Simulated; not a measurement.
**Run report: GdCo$_{3}$B$_{2}$, single-point calculation (part 1 of 4)**

GdCo$_{3}$B$_{2}$ (P6/mmm, 18 atoms in the cell), computed with DFT, PBE, plane waves, PAW, Ueff = 1 eV on Gd f, spin-polarised.

The structure derives from an entry of the Crystallography Open Database. Figures and captions count atoms from 1; the log counts them from 0 in places.

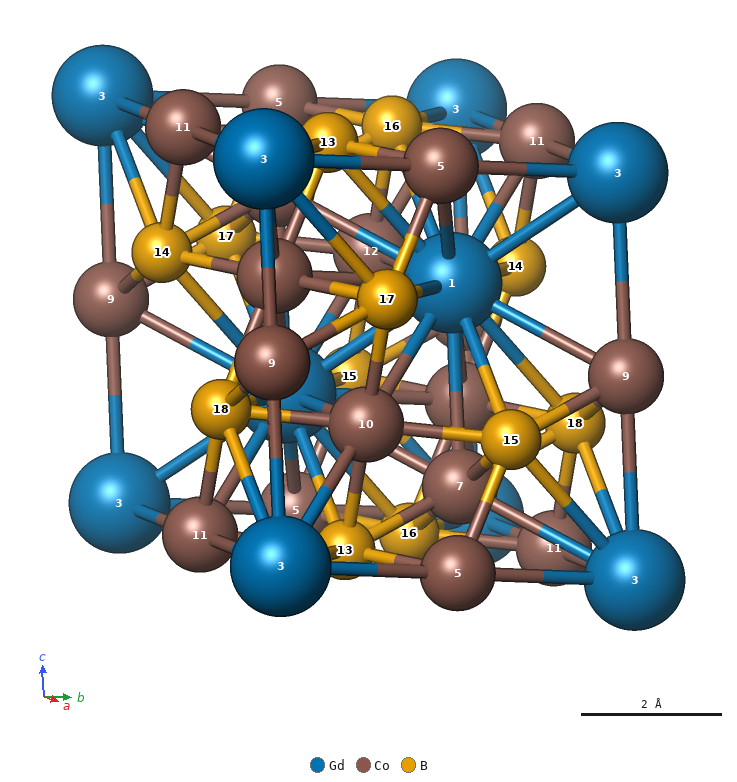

Figure 1. The input geometry (ball-and-stick view of the cell of the calculation, seen slightly off an axis; atoms are numbered from 1 in the order of the input). An atom can appear more than once, as a periodic image.

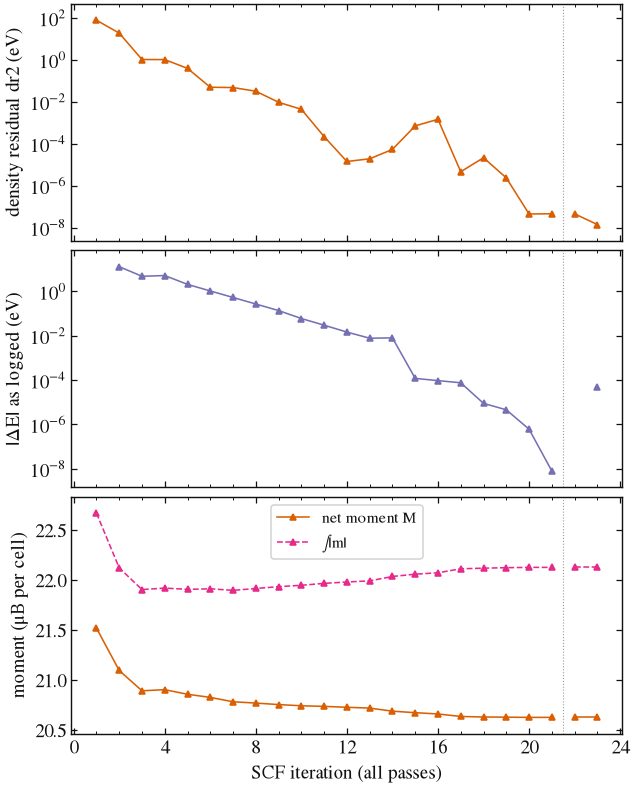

Figure 2. Convergence of the self-consistent field: density residual dr2, size of the energy change and magnetic moment against the SCF iteration. The dotted line parts a first SCF on fewer bands from the closing SCF on all bands, which starts from the first one's density. The passes take 21 and 2 iterations. The net moment goes from 21.5 to 20.6 μB per cell.

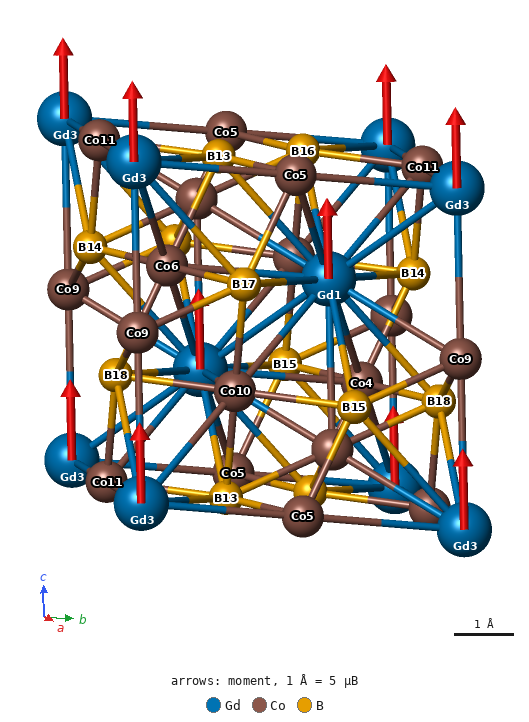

Figure 3. Magnetic moments of the sites as red arrows (ball-and-stick view of the cell of the calculation, seen slightly off an axis; atoms are numbered from 1 in the order of the input); small moments hardly show. The run is collinear, so the axis drawn is arbitrary. Site moments: all 3 Gd atoms (6.97 μB); all 9 Co atoms (−0.07 μB). They are counted near the atoms and needn't add up to the moment of the cell.

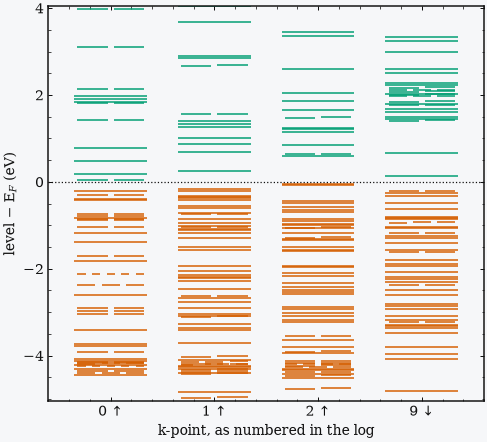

Figure 4. Kohn–Sham levels near the Fermi level (dotted) at the few k-points that the log prints; levels within 0.02 eV of each other stand side by side. The system is metallic on the full mesh.

The input and output of the run follow.

Input file:
```yaml
crystal:
  lattice:
    - [-2.5154586794, 4.3569022313, -3.0052990437]
    - [5.0309173538, 2.9e-09, -3.0052990437]
    - [-2.5154586744, -4.3569022341, -3.0052990437]
  atoms:
    - { symbol: Gd, position: [0.6666666667, 0.6666666667, 0.6666666667], spin: 7.63 }
    - { symbol: Gd, position: [0.3333333333, 0.3333333333, 0.3333333333], spin: 7.63 }
    - { symbol: Gd, position: [1.0, 0.0, 1.0], spin: 7.63 }
    - { symbol: Co, position: [0.3333333333, 0.8333333333, 0.3333333333] }
    - { symbol: Co, position: [0.0, 0.5, 0.0] }
    - { symbol: Co, position: [0.6666666667, 0.1666666667, 0.6666666667] }
    - { symbol: Co, position: [0.6666666667, 0.6666666667, 0.1666666667] }
    - { symbol: Co, position: [0.3333333333, 0.3333333333, 0.8333333333] }
    - { symbol: Co, position: [0.0, 0.0, 0.5] }
    - { symbol: Co, position: [0.8333333333, 0.3333333333, 0.3333333333] }
    - { symbol: Co, position: [0.5, 0.0, 1.0] }
    - { symbol: Co, position: [0.1666666667, 0.6666666667, 0.6666666667] }
    - { symbol: B, position: [0.6666666667, 0.3333333333, 0.0] }
    - { symbol: B, position: [0.3333333333, 1.0, 0.6666666667] }
    - { symbol: B, position: [0.0, 0.6666666667, 0.3333333333] }
    - { symbol: B, position: [0.3333333333, 0.6666666667, 1.0] }
    - { symbol: B, position: [0.0, 0.3333333333, 0.6666666667] }
    - { symbol: B, position: [0.6666666667, 0.0, 0.3333333333] }
basis:
  ecutwfc: 420
  xc_grid: 2
kpoints:
  mp_grid: { grid: [4, 4, 4], shift: [0.5, 0.5, 0.5] }
hamiltonian:
  xc: pbe
  hubbard: { sites: [{ species: Gd, l: f, u_eff: 1.0 }], double_counting: fll }
scf:
  occupations: { method: fermi_dirac, width: 0.15 }
  lower_state_search: "off"
output:
  forces: true
  eigenvalues: true
  stress: true
magnetization:
  spin_polarized: true
```

Run as:
```bash
dft run input.yaml --threads 8 --pin off --max-ram 14336MiB --backend cpu --events-out ev --progress --plain --runs-dir out
```

The program's output:
```
Gd: projections on atomic orbitals take those of the free atom [Kr 4d10] 4f7 5s2 5p6 5d1 6s2, of charge +0.00 (hamiltonian.pseudopotentials.projection_atoms); the dataset's partial waves leave at most 2.5e-4 of an orbital's norm unspanned inside its sphere
Co: projections on atomic orbitals take those of the free atom [Ne] 3s2 3p6 3d7 4s2, of charge +0.00 (hamiltonian.pseudopotentials.projection_atoms); the dataset's partial waves leave at most 1.4e-6 of an orbital's norm unspanned inside its sphere
B: projections on atomic orbitals take those of the free atom [He] 2s2 2p1, of charge +0.00 (hamiltonian.pseudopotentials.projection_atoms); the dataset's partial waves leave at most 3.0e-9 of an orbital's norm unspanned inside its sphere
band count auto-derived: 151, from the close of a first SCF at 149 (N_el = 225.0; filled up to band 113; 149 by the electrons, moments and atoms)
Engine: dft, x86_64-unknown-linux-gnu
Pseudopotentials: kind: paw
Pseudopotential: Gd, paw, valence charge 18, recommended cutoff 420 eV (normal), Gd.paw
Pseudopotential: Co, paw, valence charge 17, recommended cutoff 420 eV (normal), Co.paw
Pseudopotential: B, paw, valence charge 3, recommended cutoff 420 eV (normal), B.paw
Functional definition: PBE
  parameter kappa = 0.804
  parameter beta = 0.06672455060314922
  exchange = pbe_x(kappa = kappa, mu = beta*pi^2/3)
  correlation = pbe_c(beta = beta)
Crystal: 18 atoms, lattice volume = 197.621 Å³
Basis set: ecut = 420 eV, 3857 PW (Γ), exchange–correlation on 80×80×80 points (8 copies of the dense FFT grid, shifted against one another)
Bands: 149, of which v1, the nominal top of the filled ones, is band 113 counted from 1 (112 counted from 0)
Symmetry: 36 space group operations
Space group: P6/mmm (ITA 191), of the structure as read, at distance tolerance 5.8e-5 Å
Magnetic group: BNS 191.233 (UNI 1463), of the structure as read, at distance tolerance 5.8e-5 Å
k-points: 10 of 64
Non-local potential: Gd, projectors of the file, l = 0: 3, l = 1: 2, l = 2: 2, l = 3: 3
Non-local potential: Co, projectors of the file, l = 0: 3, l = 1: 2, l = 2: 3, l = 3: 1
Non-local potential: B, projectors of the file, l = 0: 2, l = 1: 2, l = 2: 1
PAW form: soft (Blöchl's): semilocal exchange-correlation on the pseudo side does not see the compensation charge
PAW one-centre angular grid: Gd, 590 points (default); XC on 64 Gauss nodes
PAW one-centre angular grid: Co, 590 points (default); XC on 64 Gauss nodes
PAW one-centre angular grid: B, 110 points (default); XC on 64 Gauss nodes
Initial density: superposition of atomic densities (chi_scale 0.1, normalization cell, long waves kept (reshape's long-wave potential 0.00 eV rms))
Starting moments: Σ|m| = 22.89 μB on 3 of 18 sites
Initial wavefunctions: pseudopotential atomic-orbital guess
Functional: x = pbe(κ = 0.804, μ = 0.2195149727645171), c = pbe(β = 0.06672455060314922)
```

Time and hardware: the run behind this (18 atoms in its input) took 11 s on 8 threads of Intel Xeon 6975P-C (Granite Rapids), with a peak memory of 1.8 GiB. The host was shared, so the time is rough. The program was a development build.
